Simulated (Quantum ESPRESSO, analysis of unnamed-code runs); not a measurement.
# V_O (site 1) in TaAlO4 (C2/m): configuration coordinates (+1/0) (Quantum ESPRESSO), part 2 of 2

How strongly does a change of charge (+1/0) at V_O (site 1) couple to the lattice of TaAlO4 (C2/m)? Model: a cell of 48 host atoms with 1 O taken out.

Quantum ESPRESSO 7.5; Quantum ESPRESSO plane-wave DFT, LDA, GBRV 1.5 LDA potentials; two charge states of a defect supercell and the line between their minima.

So far: Starting point; Relaxation at charge +1.

### Step 3. Relaxation at charge 0

Level of this step: Quantum ESPRESSO plane-wave DFT, LDA, GBRV 1.5 LDA potentials; relaxation of all atoms of a defect supercell at fixed charge in a uniform background (Quantum ESPRESSO).

The state with one electron more starts from the ideal cell with other random displacements.

Input file pw.in:

```
&CONTROL
  calculation = 'relax'
  prefix = 'pwscf'
  outdir = './tmp'
  pseudo_dir = './pseudo'
  tprnfor = .true.
  disk_io = 'low'
  nstep = 90
  forc_conv_thr = 0.00047
  etot_conv_thr = 0.0001
/
&SYSTEM
  ibrav = 0
  nat = 47
  ntyp = 3
  ecutwfc = 45
  ecutrho = 360
  nbnd = 165
  occupations = 'smearing'
  smearing = 'fd'
  degauss = 0.00073499
  nosym = .true.
/
&ELECTRONS
  conv_thr = 5d-08
  electron_maxstep = 100
  mixing_beta = 0.5
/
&IONS
  ion_dynamics = 'bfgs'
/
ATOMIC_SPECIES
Ta   180.9479 ta_lda_v1.uspp.F.UPF
Al    26.9815 al_lda_v1.uspp.F.UPF
O     15.9990 o_lda_v1.2.uspp.F.UPF
CELL_PARAMETERS angstrom
  -1.9523723781    3.7566308328    6.1048299631
  10.1151766920    0.0000000000    6.1099763413
  12.0675490700    3.7566308328    0.0051463782
ATOMIC_POSITIONS crystal
Ta     0.0620590094    0.1672263041    0.4377365904
Ta     0.0617731298    0.1725494778    0.9331249909
Ta     0.5646783540    0.6665882068    0.4391785127
[... 2 atom lines left out ...]
Ta     0.4383092540    0.3345221084    0.5584690589
[... 3 atom lines left out ...]
Al     0.3093421152    0.5096282688    0.6909431478
[... 19 atom lines left out ...]
O      0.5946685160    0.5389651050    0.4017911766
[... 6 atom lines left out ...]
O      0.1867401279    0.3382981366    0.8002770749
[... 7 atom lines left out ...]
O      0.4387955795    0.7053896251    0.5593533586
[... 1 atom line left out ...]
O      0.9389303127    0.2007149740    0.5614019692
K_POINTS gamma
```

Run with:

```bash
> OMP_NUM_THREADS=1 mpirun -n 4 pw.x -in pw.in > pw.out
```

What it wrote:

```text
[shortened: banners, details of potentials and solvers, and blank lines are left out]
[banner, memory and clock lines left out]
     gamma-point specific algorithms are used
     one sub-group per band group will be used
     bravais-lattice index     =            0
     lattice parameter (alat)  =      14.0391  a.u.
     unit-cell volume          =    3735.7430 (a.u.)^3
     number of atoms/cell      =           47
     number of atomic types    =            3
     number of electrons       =       314.00
     number of Kohn-Sham states=          165
     kinetic-energy cutoff     =      45.0000  Ry
     charge density cutoff     =     360.0000  Ry
     scf convergence threshold =      5.0E-08
     mixing beta               =       0.5000
     number of iterations used =            8  plain     mixing
     energy convergence thresh.=      1.0E-04
     force convergence thresh. =      4.7E-04
     Exchange-correlation= SLA  PZ   NOGX NOGC
                           (   1   1   0   0   0   0   0)
     nstep                     =           90
     crystal axes: (cart. coord. in units of alat)
               a(1) = (  -0.262797   0.505658   0.821735 )
               a(2) = (   1.361544   0.000000   0.822427 )
               a(3) = (   1.624341   0.505658   0.000693 )
     PseudoPot. # 1 for Ta read from file:
     ta_lda_v1.uspp.F.UPF
     Pseudo is Ultrasoft + core correction, Zval = 13.0
[...]
PseudoPot. # 2 for Al read from file:
     al_lda_v1.uspp.F.UPF
     Pseudo is Ultrasoft + core correction, Zval =  3.0
[...]
PseudoPot. # 3 for O  read from file:
     o_lda_v1.2.uspp.F.UPF
[...]
Total force =     0.001859     Total SCF correction =     0.000045
[...]
number of scf cycles    =  18
     number of bfgs steps    =  17
     energy             old  =   -2195.0989330976 Ry
     energy             new  =   -2195.0989390582 Ry
     CASE: energy            _new < energy            _old
     new trust radius        =       0.0023903439 bohr
[...]
ATOMIC_POSITIONS (crystal)
Ta               0.0626921231        0.1687776457        0.4363469463
[...]
Self-consistent Calculation
     iteration #  1     ecut=    45.00 Ry     beta= 0.50
     total energy              =   -2195.09894328 Ry
     estimated scf accuracy    <       0.00000447 Ry
     iteration #  2     ecut=    45.00 Ry     beta= 0.50
[...]
total energy              =   -2195.09894380 Ry
     estimated scf accuracy    <          7.5E-10 Ry
     iteration #  7     ecut=    45.00 Ry     beta= 0.50
[...]
k = 0.0000 0.0000 0.0000 (  9510 PWs)   bands (ev):
   -60.4037 -60.3924 -60.3854 -60.3840 -60.3590 -60.3577 -60.2597 -60.0798
[...]
the Fermi energy is     9.2524 ev
!    total energy              =   -2195.09894380 Ry
     estimated scf accuracy    <          1.9E-10 Ry
[...]
convergence has been achieved in   7 iterations
     Forces acting on atoms (cartesian axes, Ry/au):
     atom    1 type  1   force =    -0.00003162   -0.00002076   -0.00005925
[...]
Total force =     0.001622     Total SCF correction =     0.000038
[...]
bfgs converged in  19 scf cycles and  18 bfgs steps
[...]
End of BFGS Geometry Optimization
     Final energy             =   -2195.0989438024 Ry
[...]
ATOMIC_POSITIONS (crystal)
Ta               0.0626921231        0.1687776457        0.4363469463
```

Relaxation path:

```tsv
step	energy less that of the first step (eV)
0	0.0000
1	-0.2864
2	-0.3800
3	-0.4212
4	-0.4459
5	-0.4626
6	-0.4743
7	-0.4804
8	-0.4840
9	-0.4862
10	-0.4877
11	-0.4886
12	-0.4891
13	-0.4895
14	-0.4897
15	-0.4899
16	-0.4900
17	-0.4901
18	-0.4901
```

The atoms that moved most (Å):

```tsv
atom	dx	dy	dz	length
O33	0.117	-0.004	0.041	0.124
Al10	-0.113	-0.006	0.010	0.114
Ta6	0.090	0.008	-0.007	0.091
O38	-0.071	-0.005	0.011	0.072
O45	-0.053	0.002	-0.046	0.070
O24	0.045	-0.035	0.006	0.058
O32	-0.046	0.028	-0.019	0.058
O42	0.019	-0.012	0.046	0.051
```

Levels next to the filling edge at the end (bands from 1, the run's own zero):

```tsv
spin	band	energy (eV)	filled by count
both	153	6.229	yes
both	154	6.238	yes
both	155	6.327	yes
both	156	6.363	yes
both	157	8.790	yes
both	158	10.443	no
both	159	10.678	no
both	160	10.860	no
both	161	10.995	no
both	162	11.114	no
```

From the first step to the last the energy fell by 0.490 eV, and the largest move was 0.12 Å (O33).

### Step 4. Single points along the line

The straight line between the two minima reduces the change of structure to one coordinate; points past both ends test how harmonic the wells are.

R(λ) = R₀ + λ (R₁ − R₀), centre of mass held: λ = 0 is the minimum of charge 0, λ = 1 that of charge +1. One of the runs, charge +1 at λ = 0:

Input file pw.in:

```
&CONTROL
  calculation = 'scf'
  prefix = 'pwscf'
  outdir = './tmp'
  pseudo_dir = './pseudo'
  tprnfor = .true.
  disk_io = 'low'
/
&SYSTEM
  ibrav = 0
  nat = 47
  ntyp = 3
  ecutwfc = 45
  ecutrho = 360
  nbnd = 165
  occupations = 'smearing'
  smearing = 'fd'
  degauss = 0.00073499
  nspin = 2
  starting_magnetization(1) = 0.0385
  starting_magnetization(2) = 0.1667
  starting_magnetization(3) = 0.0833
  tot_magnetization = 1
  tot_charge = 1
  nosym = .true.
/
&ELECTRONS
  conv_thr = 5d-08
  electron_maxstep = 100
  mixing_beta = 0.3
  startingpot = 'file'
  startingwfc = 'file'
/
ATOMIC_SPECIES
Ta   180.9479 ta_lda_v1.uspp.F.UPF
Al    26.9815 al_lda_v1.uspp.F.UPF
O     15.9990 o_lda_v1.2.uspp.F.UPF
CELL_PARAMETERS angstrom
  -1.9523723781    3.7566308328    6.1048299631
  10.1151766920    0.0000000000    6.1099763413
  12.0675490700    3.7566308328    0.0051463782
ATOMIC_POSITIONS crystal
Ta     0.0626921231    0.1687776457    0.4363469463
Ta     0.0621614030    0.1678623258    0.9365635848
Ta     0.5618473275    0.6683808919    0.4369228960
[... 2 atom lines left out ...]
Ta     0.4351755882    0.3364480580    0.5637983974
[... 3 atom lines left out ...]
Al     0.3139291948    0.5066355792    0.6848039213
[... 19 atom lines left out ...]
O      0.5920612531    0.5350770204    0.4068135103
[... 6 atom lines left out ...]
O      0.1932413568    0.3329543174    0.8051562494
[... 7 atom lines left out ...]
O      0.4380724652    0.6985582654    0.5606038439
[... 1 atom line left out ...]
O      0.9400425062    0.2036686455    0.5599998207
K_POINTS gamma
```

What it wrote:

```text
[shortened: banners, details of potentials and solvers, and blank lines are left out]
[banner, memory and clock lines left out]
     gamma-point specific algorithms are used
     one sub-group per band group will be used
     bravais-lattice index     =            0
     lattice parameter (alat)  =      14.0391  a.u.
     unit-cell volume          =    3735.7430 (a.u.)^3
     number of atoms/cell      =           47
     number of atomic types    =            3
     number of electrons       =       313.00 (up: 157.00, down: 156.00)
     number of Kohn-Sham states=          165
     kinetic-energy cutoff     =      45.0000  Ry
     charge density cutoff     =     360.0000  Ry
     scf convergence threshold =      5.0E-08
     mixing beta               =       0.3000
     number of iterations used =            8  plain     mixing
     Exchange-correlation= SLA  PZ   NOGX NOGC
                           (   1   1   0   0   0   0   0)
     crystal axes: (cart. coord. in units of alat)
[...]
total energy              =   -2188.37725720 Ry
     estimated scf accuracy    <      28.42310686 Ry
     total magnetization       =     1.00 Bohr mag/cell
[...]
iteration # 15     ecut=    45.00 Ry     beta= 0.30
[...]
k = 0.0000 0.0000 0.0000 (  9510 PWs)   bands (ev):
   -61.0735 -60.7162 -60.5914 -60.4658 -60.0915 -60.0902 -60.0433 -60.0419
[...]
k = 0.0000 0.0000 0.0000 (  9510 PWs)   bands (ev):
   -60.9821 -60.7037 -60.5886 -60.4658 -60.0911 -60.0897 -60.0432 -60.0418
[...]
the spin up/dw Fermi energies are     9.3696    7.0941 ev
!    total energy              =   -2195.71537530 Ry
     estimated scf accuracy    <       0.00000004 Ry
[...]
total magnetization       =     1.00 Bohr mag/cell
     absolute magnetization    =     1.06 Bohr mag/cell
     convergence has been achieved in  15 iterations
     Forces acting on atoms (cartesian axes, Ry/au):
     atom    1 type  1   force =    -0.00965937   -0.00011496   -0.00122160
[...]
Total force =     0.227067     Total SCF correction =     0.000454
```

Energies over each state's relaxed minimum (eV):

```tsv
λ	Q (amu½ Å)	charge +1	charge 0
-0.4	-1.084	1.3793	0.1091
0	0.000	0.7155	0.0000
0.5	1.355	0.1839	0.1572
1	2.709	0.0000	0.6144
1.4	3.793	0.1286	1.1847
```

### Step 5. Configuration-coordinate diagram

Each curve is fitted by a parabola E = ½ Ω² Q² through its minimum; S = relaxation energy / ħΩ.

ΔQ = 2.709 amu½ Å, ΔR = 0.376 Å, modal mass 52.0 amu.

```tsv
state	ħΩ (meV)	relaxation energy (eV)	S	largest miss (meV)
charge +1	28.4	0.715	25.21	15.5
charge 0	26.3	0.614	23.36	11.9
```

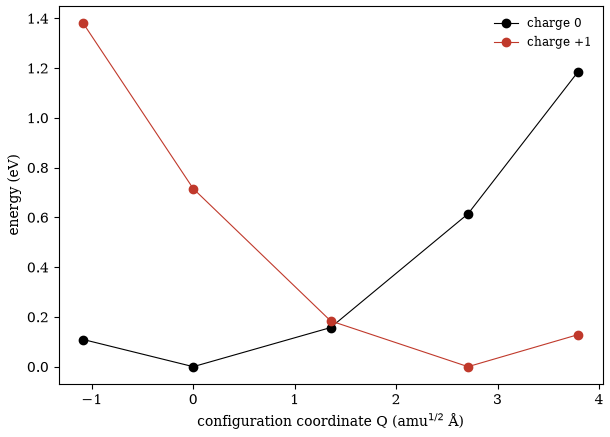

The computed points of both states, each from its own minimum.

### Step 6. Summary of results

```yaml
delta_q: 2.71 amu½ Å
relaxation_energy_of_charge_plus_1: 0.72 eV
relaxation_energy_of_charge_0: 0.61 eV
huang_rhys_factor_of_charge_0: 23.4
```

What this shows: The change of charge moves the atoms by ΔQ = 2.71 amu½ Å, and the cell's lattice takes up 0.72 eV (charge +1) and 0.61 eV (charge 0). From the minimum of charge 0 to that of charge +1 the largest moves are about 0.26 Å, by Al10, 1.7 Å from the defect's centre. These are differences at fixed charge from uncorrected cell energies; ions beyond the cell can't answer, so in an ionic host they are too small. No level is placed here, since that needs the host's edges and a correction. Limits: one start from small random displacements, which can miss a deeper distorted minimum; one cell of 47 atoms at the zone centre, images 7.4 Å apart; that one point can miss the host's band edges, so a level near an edge may be bound by the sampling alone; LDA makes the gap too small and tends to spread out bound carriers; no spin–orbit coupling, which matters for the heavy atoms here.

[Logs are printed without paths, hosts, clocks, repeated set-up lines and the standing remarks that a program may print on its own settings, such as how far it seeks lower states.]

[Hosts, paths, dates, database ids (printed as entryN), source tags and the programs' standing remarks are cut or masked in the printed files.]
